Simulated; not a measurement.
**Where Ti_Si puts its levels in the gap of Si3N4 (P6_3/m)**

Charge states of Ti_Si in Si3N4 (P6_3/m), set against the band edges. Model: a cell of 126 host atoms with 1 Si taken out and 1 Ti put in.

Program: an electronic-structure code. Level of theory: place-levels on PBEsol runs: charge-transition levels and formation energies with image-charge correction and potential alignment at the atomic sites; PAW set soft_1. Results are calculated unless marked as measured.

### Step 1. Set-up

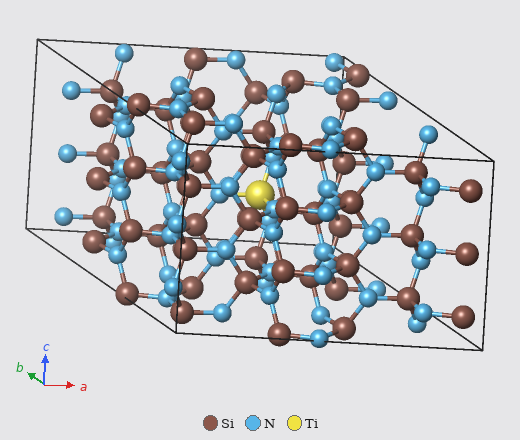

Start, viewed slightly off an axis; silicon brown, nitrogen blue, titanium yellow. Some periodic images of atoms are drawn too.

The cell holds 126 atoms: 53 Si, 72 N and 1 Ti. Its edges and angles: a = 13.206 Å, b = 13.206 Å, c = 8.731 Å, α = 90.0°, β = 90.0°, γ = 120.0°. It derives from Si3N4 (space group P6_3/m). Nearest the centre at fractional (0.353, 0.473, 0.583): Ti44 at 0.00 Å, N62 at 1.73 Å, N113 at 1.74 Å, N71 at 1.74 Å, N67 at 1.74 Å, Si86 at 2.91 Å, Si2 at 2.91 Å, Si56 at 3.00 Å.

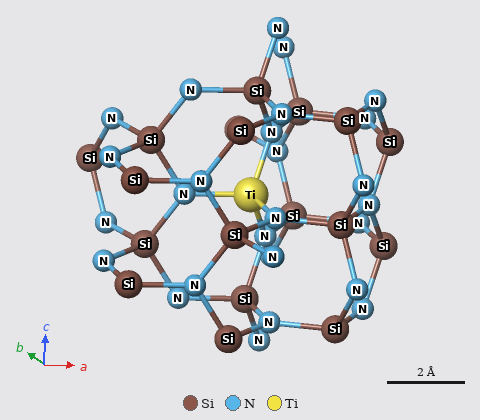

The atoms within 5 Å of the centre.

Screening for the image-charge correction: ε∞ = (4.29, 4.29, 4.37), ε0 = (8.29, 8.29, 8.25), from a response run on this crystal (DFPT, PBEsol) at that run's own cell.

The cell's shortest repeat is 8.7 Å.

### Step 2. What was run first

Levels follow from differences of total energies between charge states, each relaxed by itself.

Each atom starts 0.05 Å or so off its site in a random direction: a symmetric start keeps its symmetry, and would miss off-centre moves and Jahn–Teller distortions. Forces are taken at one point at (¼, ¼, ¼). The cell holds 1 electron more than the neutral one, with a uniform background that keeps it neutral on the whole. The electron count is odd, so at least one spin is unpaired; this run locks the moment at 1 μB.

The sampling was tested on the host first: at the k-points planned (1x1x1 shifted 0.25 0.25 0.25) its energy lies 0.000 eV an atom from the dense-mesh value, under the bound of 0.02 eV set for this test; that bounds the host's error, not the defect's.

One of the inputs; charge, spin and start change from state to state.

Contents of qm1_M1.relax/input.yaml:

```yaml
crystal:
  lattice:
    - [11.43668588, 6.60297367, 0.0]
    - [-11.43668588, 6.60297367, 0.0]
    - [0.0, 0.0, 8.73076733]
  atoms:
    - { symbol: Si, position: [0.01950046, 0.80655545, 0.25] }
    - { symbol: Si, position: [0.3528338, 0.47322211, 0.25] }
    - { symbol: Si, position: [0.68616713, 0.13988878, 0.25] }
    - { symbol: Si, position: [0.21294502, 0.01950046, 0.08333333] }
    - { symbol: Si, position: [0.54627835, 0.68616713, 0.08333333] }
    - { symbol: Si, position: [0.87961168, 0.3528338, 0.08333333] }
    - { symbol: Si, position: [0.13988878, 0.45372165, 0.08333333] }
    - { symbol: Si, position: [0.47322211, 0.12038832, 0.08333333] }
    - { symbol: Si, position: [0.80655545, 0.78705498, 0.08333333] }
    - { symbol: Si, position: [0.19344455, 0.21294502, 0.25] }
    - { symbol: Si, position: [0.52677789, 0.87961168, 0.25] }
    - { symbol: Si, position: [0.86011122, 0.54627835, 0.25] }
    - { symbol: Si, position: [0.12038832, 0.6471662, 0.25] }
    - { symbol: Si, position: [0.45372165, 0.31383287, 0.25] }
    - { symbol: Si, position: [0.78705498, 0.98049954, 0.25] }
    - { symbol: Si, position: [0.31383287, 0.86011122, 0.08333333] }
    - { symbol: Si, position: [0.6471662, 0.52677789, 0.08333333] }
    - { symbol: Si, position: [0.98049954, 0.19344455, 0.08333333] }
    - { symbol: "N", position: [0.0, 0.66666667, 0.25] }
    - { symbol: "N", position: [0.33333333, 0.33333333, 0.25] }
    - { symbol: "N", position: [0.66666667, 0.0, 0.25] }
    - { symbol: "N", position: [0.0, 0.33333333, 0.08333333] }
    - { symbol: "N", position: [0.33333333, 0.0, 0.08333333] }
    - { symbol: "N", position: [0.66666667, 0.66666667, 0.08333333] }
    - { symbol: "N", position: [0.21345843, 0.45653274, 0.25] }
    - { symbol: "N", position: [0.54679176, 0.12319941, 0.25] }
    - { symbol: "N", position: [0.8801251, 0.78986608, 0.25] }
    - { symbol: "N", position: [0.09025902, 0.8801251, 0.08333333] }
    - { symbol: "N", position: [0.42359235, 0.54679176, 0.08333333] }
    - { symbol: "N", position: [0.75692569, 0.21345843, 0.08333333] }
    - { symbol: "N", position: [0.12319941, 0.57640765, 0.08333333] }
    - { symbol: "N", position: [0.45653274, 0.24307431, 0.08333333] }
    - { symbol: "N", position: [0.78986608, 0.90974098, 0.08333333] }
    - { symbol: "N", position: [0.21013392, 0.09025902, 0.25] }
    - { symbol: "N", position: [0.54346726, 0.75692569, 0.25] }
    - { symbol: "N", position: [0.87680059, 0.42359235, 0.25] }
    - { symbol: "N", position: [0.1198749, 0.21013392, 0.08333333] }
    - { symbol: "N", position: [0.45320824, 0.87680059, 0.08333333] }
    - { symbol: "N", position: [0.78654157, 0.54346726, 0.08333333] }
    - { symbol: "N", position: [0.24307431, 0.78654157, 0.25] }
    - { symbol: "N", position: [0.57640765, 0.45320824, 0.25] }
    - { symbol: "N", position: [0.90974098, 0.1198749, 0.25] }
    - { symbol: Si, position: [0.01950046, 0.80655545, 0.58333333] }
    - { symbol: Ti, position: [0.3528338, 0.47322211, 0.58333333], spin: 1.0 }
    - { symbol: Si, position: [0.68616713, 0.13988878, 0.58333333] }
    - { symbol: Si, position: [0.21294502, 0.01950046, 0.41666667] }
    - { symbol: Si, position: [0.54627835, 0.68616713, 0.41666667] }
    - { symbol: Si, position: [0.87961168, 0.3528338, 0.41666667] }
    - { symbol: Si, position: [0.13988878, 0.45372165, 0.41666667] }
    - { symbol: Si, position: [0.47322211, 0.12038832, 0.41666667] }
    - { symbol: Si, position: [0.80655545, 0.78705498, 0.41666667] }
    - { symbol: Si, position: [0.19344455, 0.21294502, 0.58333333] }
    - { symbol: Si, position: [0.52677789, 0.87961168, 0.58333333] }
    - { symbol: Si, position: [0.86011122, 0.54627835, 0.58333333] }
    - { symbol: Si, position: [0.12038832, 0.6471662, 0.58333333] }
    - { symbol: Si, position: [0.45372165, 0.31383287, 0.58333333] }
    - { symbol: Si, position: [0.78705498, 0.98049954, 0.58333333] }
    - { symbol: Si, position: [0.31383287, 0.86011122, 0.41666667] }
    - { symbol: Si, position: [0.6471662, 0.52677789, 0.41666667] }
    - { symbol: Si, position: [0.98049954, 0.19344455, 0.41666667] }
    - { symbol: "N", position: [0.0, 0.66666667, 0.58333333] }
    - { symbol: "N", position: [0.33333333, 0.33333333, 0.58333333] }
    - { symbol: "N", position: [0.66666667, 0.0, 0.58333333] }
    - { symbol: "N", position: [0.0, 0.33333333, 0.41666667] }
    - { symbol: "N", position: [0.33333333, 0.0, 0.41666667] }
    - { symbol: "N", position: [0.66666667, 0.66666667, 0.41666667] }
    - { symbol: "N", position: [0.21345843, 0.45653274, 0.58333333] }
    - { symbol: "N", position: [0.54679176, 0.12319941, 0.58333333] }
    - { symbol: "N", position: [0.8801251, 0.78986608, 0.58333333] }
    - { symbol: "N", position: [0.09025902, 0.8801251, 0.41666667] }
    - { symbol: "N", position: [0.42359235, 0.54679176, 0.41666667] }
    - { symbol: "N", position: [0.75692569, 0.21345843, 0.41666667] }
    - { symbol: "N", position: [0.12319941, 0.57640765, 0.41666667] }
    - { symbol: "N", position: [0.45653274, 0.24307431, 0.41666667] }
    - { symbol: "N", position: [0.78986608, 0.90974098, 0.41666667] }
    - { symbol: "N", position: [0.21013392, 0.09025902, 0.58333333] }
    - { symbol: "N", position: [0.54346726, 0.75692569, 0.58333333] }
    - { symbol: "N", position: [0.87680059, 0.42359235, 0.58333333] }
    - { symbol: "N", position: [0.1198749, 0.21013392, 0.41666667] }
    - { symbol: "N", position: [0.45320824, 0.87680059, 0.41666667] }
    - { symbol: "N", position: [0.78654157, 0.54346726, 0.41666667] }
    - { symbol: "N", position: [0.24307431, 0.78654157, 0.58333333] }
    - { symbol: "N", position: [0.57640765, 0.45320824, 0.58333333] }
    - { symbol: "N", position: [0.90974098, 0.1198749, 0.58333333] }
    - { symbol: Si, position: [0.01950046, 0.80655545, 0.91666667] }
    - { symbol: Si, position: [0.3528338, 0.47322211, 0.91666667] }
    - { symbol: Si, position: [0.68616713, 0.13988878, 0.91666667] }
    - { symbol: Si, position: [0.21294502, 0.01950046, 0.75] }
    - { symbol: Si, position: [0.54627835, 0.68616713, 0.75] }
    - { symbol: Si, position: [0.87961168, 0.3528338, 0.75] }
    - { symbol: Si, position: [0.13988878, 0.45372165, 0.75] }
    - { symbol: Si, position: [0.47322211, 0.12038832, 0.75] }
    - { symbol: Si, position: [0.80655545, 0.78705498, 0.75] }
    - { symbol: Si, position: [0.19344455, 0.21294502, 0.91666667] }
    - { symbol: Si, position: [0.52677789, 0.87961168, 0.91666667] }
    - { symbol: Si, position: [0.86011122, 0.54627835, 0.91666667] }
    - { symbol: Si, position: [0.12038832, 0.6471662, 0.91666667] }
    - { symbol: Si, position: [0.45372165, 0.31383287, 0.91666667] }
    - { symbol: Si, position: [0.78705498, 0.98049954, 0.91666667] }
    - { symbol: Si, position: [0.31383287, 0.86011122, 0.75] }
    - { symbol: Si, position: [0.6471662, 0.52677789, 0.75] }
    - { symbol: Si, position: [0.98049954, 0.19344455, 0.75] }
    - { symbol: "N", position: [0.0, 0.66666667, 0.91666667] }
    - { symbol: "N", position: [0.33333333, 0.33333333, 0.91666667] }
    - { symbol: "N", position: [0.66666667, 0.0, 0.91666667] }
    - { symbol: "N", position: [0.0, 0.33333333, 0.75] }
    - { symbol: "N", position: [0.33333333, 0.0, 0.75] }
    - { symbol: "N", position: [0.66666667, 0.66666667, 0.75] }
    - { symbol: "N", position: [0.21345843, 0.45653274, 0.91666667] }
    - { symbol: "N", position: [0.54679176, 0.12319941, 0.91666667] }
    - { symbol: "N", position: [0.8801251, 0.78986608, 0.91666667] }
    - { symbol: "N", position: [0.09025902, 0.8801251, 0.75] }
    - { symbol: "N", position: [0.42359235, 0.54679176, 0.75] }
    - { symbol: "N", position: [0.75692569, 0.21345843, 0.75] }
    - { symbol: "N", position: [0.12319941, 0.57640765, 0.75] }
    - { symbol: "N", position: [0.45653274, 0.24307431, 0.75] }
    - { symbol: "N", position: [0.78986608, 0.90974098, 0.75] }
    - { symbol: "N", position: [0.21013392, 0.09025902, 0.91666667] }
    - { symbol: "N", position: [0.54346726, 0.75692569, 0.91666667] }
    - { symbol: "N", position: [0.87680059, 0.42359235, 0.91666667] }
    - { symbol: "N", position: [0.1198749, 0.21013392, 0.75] }
    - { symbol: "N", position: [0.45320824, 0.87680059, 0.75] }
    - { symbol: "N", position: [0.78654157, 0.54346726, 0.75] }
    - { symbol: "N", position: [0.24307431, 0.78654157, 0.91666667] }
    - { symbol: "N", position: [0.57640765, 0.45320824, 0.91666667] }
    - { symbol: "N", position: [0.90974098, 0.1198749, 0.91666667] }
  host:
    repeats: [1, 1, 3]
    atoms:
      - { symbol: Si, position: [0.01950046, 0.80655545, 0.75] }
      - { symbol: Si, position: [0.3528338, 0.47322211, 0.75] }
      # ... 40 more atoms of the perfect host
total_charge: -1
basis:
  ecutwfc: 420
  xc_grid: 2
hamiltonian:
  xc: pbesol
  pseudopotentials: { kind: paw, paw: { folder: soft_1 }, xc_functional: pbe }
kpoints:
  mp_grid: { grid: [1, 1, 1], shift: [0.25, 0.25, 0.25] }
magnetization:
  spin_polarized: true
  initial_magnetization: 1
  spin_locking: { lock_magnetization: hard }
scf:
  occupations: { method: fixed }
  max_iter: 60
output:
  forces: true
  charged_corrections:
    epsilon: [4.29, 4.29, 4.37]
    static_epsilon: [8.29, 8.29, 8.25]
    defect_position: [0.352834, 0.473222, 0.583333]
relax:
  f_tol: 0.02
  max_steps: 80
  random_displacement: { amplitude: 0.05, seed: 1322 }
checkpoint:
  write: "../qm1_M1.relax.run"
  compress: false
  write_wavefunctions: true
  write_every: 100000
```

Launch:

```
$ dft run input.yaml --threads 4 --pin off --max-ram 15073MiB --backend cpu --events-out ev --progress --plain --runs-dir out
```

Defect states can disperse in a cell of this size, so the energy is taken again at a 2×2×2 shifted mesh, on the relaxed structure.

The run of this state that the levels use, under PBEsol:

Contents of qm1_M1.point/input.yaml:

```yaml
crystal:
  checkpoint: "../qm1_M1.relax.run"
  host: checkpoint
total_charge: -1
basis:
  ecutwfc: 420
  xc_grid: 2
hamiltonian:
  xc: pbesol
  pseudopotentials: { kind: paw, paw: { folder: soft_1 }, xc_functional: pbe }
kpoints:
  mp_grid: { grid: [2, 2, 2], shift: [0.5, 0.5, 0.5] }
magnetization:
  spin_polarized: true
  initial_magnetization: 1
  spin_locking: { lock_magnetization: hard }
scf:
  occupations: { method: fermi_dirac, width: 0.01 }
  max_iter: 60
output:
  forces: true
  eigenvalues: true
  charged_corrections:
    epsilon: [4.29, 4.29, 4.37]
    static_epsilon: [8.29, 8.29, 8.25]
    defect_position: [0.352834, 0.473222, 0.583333]
  eigenstates: { localisation: true }
  populations: true
  efg: {}
  band_densities: [{ bands: [v1, v1] }, { bands: [c1, c1] }]
  write_density: true
  write_potential: true
  volumetric_format: npy
  elf: true
checkpoint:
  read: "../qm1_M1.relax.run"
  write: "../qm1_M1.point.run"
  compress: false
  write_wavefunctions: false
  write_every: 100000
```

Relaxations under PBEsol at one point at (¼, ¼, ¼); times on 4 threads of Arm Neoverse V1, shared host:

| charge | moment (μB) | occupations | outcome | steps | largest displacement against the far atoms (Å) | time |
| --- | --- | --- | --- | --- | --- | --- |
| −1 | 1 | fixed | converged | 9 | 0.23 | 10 min |
| 0 | 0 | fixed | converged | 6 | 0.16 | 3.3 min |

Single points under PBEsol at a 2×2×2 shifted mesh; times on 4 threads of Arm Neoverse V1, shared host:

| charge | moment (μB) | occupations | outcome | time |
| --- | --- | --- | --- | --- |
| −1 | 1 | fermi-dirac | converged | 8.3 min |
| 0 | 0 | fermi-dirac | converged | 4 min |

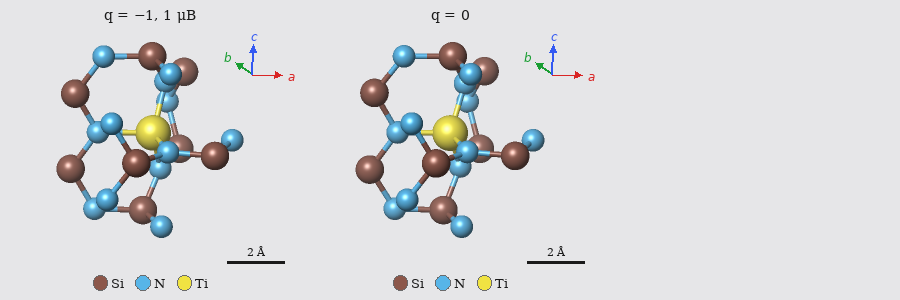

The structures near the centre after relaxation with PBEsol, by charge.

Distances (Å) from Ti44 to the nearest atoms after relaxation with PBEsol:

| charge | moment (μB) | 1. | 2. | 3. | 4. | 5. | 6. |
| --- | --- | --- | --- | --- | --- | --- | --- |
| −1 | 1 | N 1.90 | N 1.90 | N 1.93 | N 1.98 | N 2.84 | Si 2.96 |
| 0 | 0 | N 1.87 | N 1.87 | N 1.88 | N 1.88 | Si 2.94 | Si 2.94 |

### Step 3. Levels against the band edges, PBEsol

A charged cell interacts with its images and the background, and its potential has another zero than the host's. place-levels removes the first by a point-charge model, screened by the static dielectric constant since the ions have relaxed around the charge, and the second by comparing potentials at atoms far from the defect.

The host is a run of the defect-free crystal in the same cutoffs, grids and k-points, so that basis and sampling errors cancel in part in the differences. Its band edges come from a run of the primitive cell that searches the zone for them. The host is run in a cell of 42 atoms on a matching mesh. Chemical potentials are energies per atom of Si (diamond) and Ti (hcp), run with the same functional and cutoff.

Contents of levels.point.yaml:

```yaml
host:
  run: host.point.run
  levels_from: { run: edges.point.run }
states: [qm1_M1.point.run, q0.point.run]
geometry_from:
  qm1_M1.point.run: qm1_M1.relax.run
  q0.point.run: q0.relax.run
  host.point.run: host.relax.run
chemical_potentials:
  Si:
    energy: -621.49341
    dataset: <sha256 of the dataset>
  Ti:
    energy: -2473.899945
    dataset: <sha256 of the dataset>
epsilon: [4.29, 4.29, 4.37]
static_epsilon: [8.29, 8.29, 8.25]
vertical:
  - { from: qm1_M1.point.run, to: qm1_M1.point_neutral.run }
```

Launch:

```
$ dft place-levels levels.point.yaml -- --threads 4 --pin off --max-ram 15073MiB
```

Numbers of over 12 decimals in the logs are rounded to 6 here.

Output:

```text
(0/-1) 3.127 eV above the valence edge, 1.059 eV under the conduction edge
formation energy of charge 0: +0.327 eV with the Fermi level at the valence edge
formation energy of charge -1: +3.454 eV with the Fermi level at the valence edge
vertical -1 to 0: no energy, since no alignment is typed
  the change from vertical[0].from (qm1_M1.point.run) to vertical[0].to (qm1_M1.point_neutral.run): by its potential at epsilon [4.29, 4.29, 4.37] it stands at 0.394 0.498 0.583, with an rms radius of about 2.1 Å (1.4 1.2 1.1 Å across the planes of the cell's [...]
  edges by pbesol of host.levels_from (edges.point.run), its mesh sampled to repeats of 26.19 Å (the valence edge +0.130 eV and the conduction edge -0.336 eV from those of the host's own run), gap 4.186 eV; the host is sampled to repeats of 26.41 Å
  the defect's cells are sampled to repeats of 26.41 Å, like sampling
  charge 0: +0.000 eV for its dipole among its images, +0.000 omitted
  charge -1: -62805.2196 eV with its correction of +0.116 eV, at epsilon [8.29, 8.29, 8.25], aligned at sites: +0.1024 eV, mean over 89 atomic sites at or beyond 4.37 Å from the defect at [0.3528, 0.4732, 0.5833], with +0.013791 for the charge's moments and [...]
  of states[0] (qm1_M1.point.run): stability_check_not_made
  of vertical[0].from (qm1_M1.point.run): stability_check_not_made
```

Elapsed: 0.38 s, on 4 threads of Arm Neoverse V1, shared host.

[end of part 1 of 2]

[Logs are printed without paths, hosts, clocks, repeated set-up lines and the standing remarks that a program may print on its own settings, such as how far it seeks lower states.]

[Hosts, paths, dates, database ids (printed as entryN), source tags and the programs' standing remarks are cut or masked in the printed files.]

[Where a table of states has a column of steps, it counts the stored structures, which are thinned; the runs took as many ionic steps or more.]

[A defect's name tells the site on which it was built; relaxed atoms can leave that site.]

[For some hosts the program warned that the k-mesh of the response run may be too coarse for force constants and the static dielectric constant; such warnings are not shown here.]
